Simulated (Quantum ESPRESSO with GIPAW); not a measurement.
# ¹⁹F powder pattern of CaTiF₆ at rest

CaTiF₆ in the trigonal space group R3̄. GIPAW with PBEsol, as programmed for Quantum ESPRESSO, gave the shielding tensors, after the atoms had been relaxed in the given cell. Shifts (zero: CFCl₃) follow from the shieldings by a line fitted to 5 measured values of other solids, which scatter about it by 5.3 ppm. The plot shows what the F site would give in a powder that doesn't spin, from the shielding tensor alone; couplings to other nuclei are left out, and 8.2 ppm of broadening is added. The tensor is scaled by the slope of the line, as the shift is.

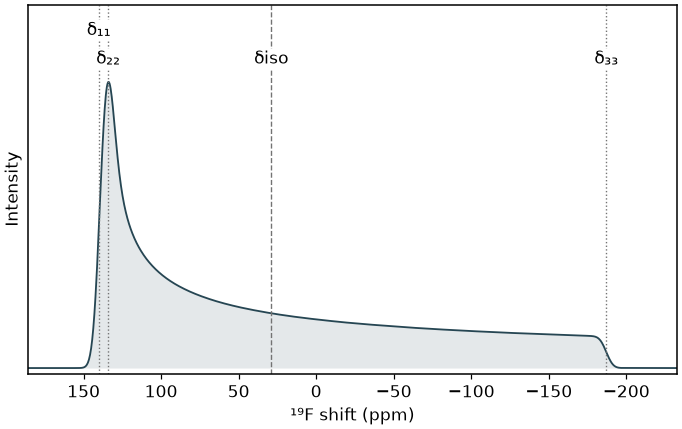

**At which shifts do the tensor's principal values lie?** 140.2, 134.1 and −187.1 ppm: the two ends and the peak between them.

**Where would the line stand under fast magic-angle spinning?** At their mean, 29.1 ppm.

**How large is the span?** 327.3 ppm.

Each F atom has one Ti and one Ca at 1.87 to 2.24 Å. Whether CaTiF₆ takes this structure at room conditions isn't tested here.

Values given without a source come from calculations.

Measured cost of this study's runs, whether or not they are used above (PBEsol, CaTiF6, 8 atoms, k-mesh 4×4×4, cutoff 60 Ry), all on 4 MPI ranks of Arm Neoverse V1, shared host:

| program | run | wall time |
| --- | --- | --- |
| Quantum ESPRESSO's pw.x | SCF | 80 s |
| Quantum ESPRESSO's gipaw.x | NMR shieldings | 13 min |

Each time is that of one step. Some steps read the files of earlier runs, which need not all be listed here.

[This study's Quantum ESPRESSO runs used a patched development version (8.0dev).]
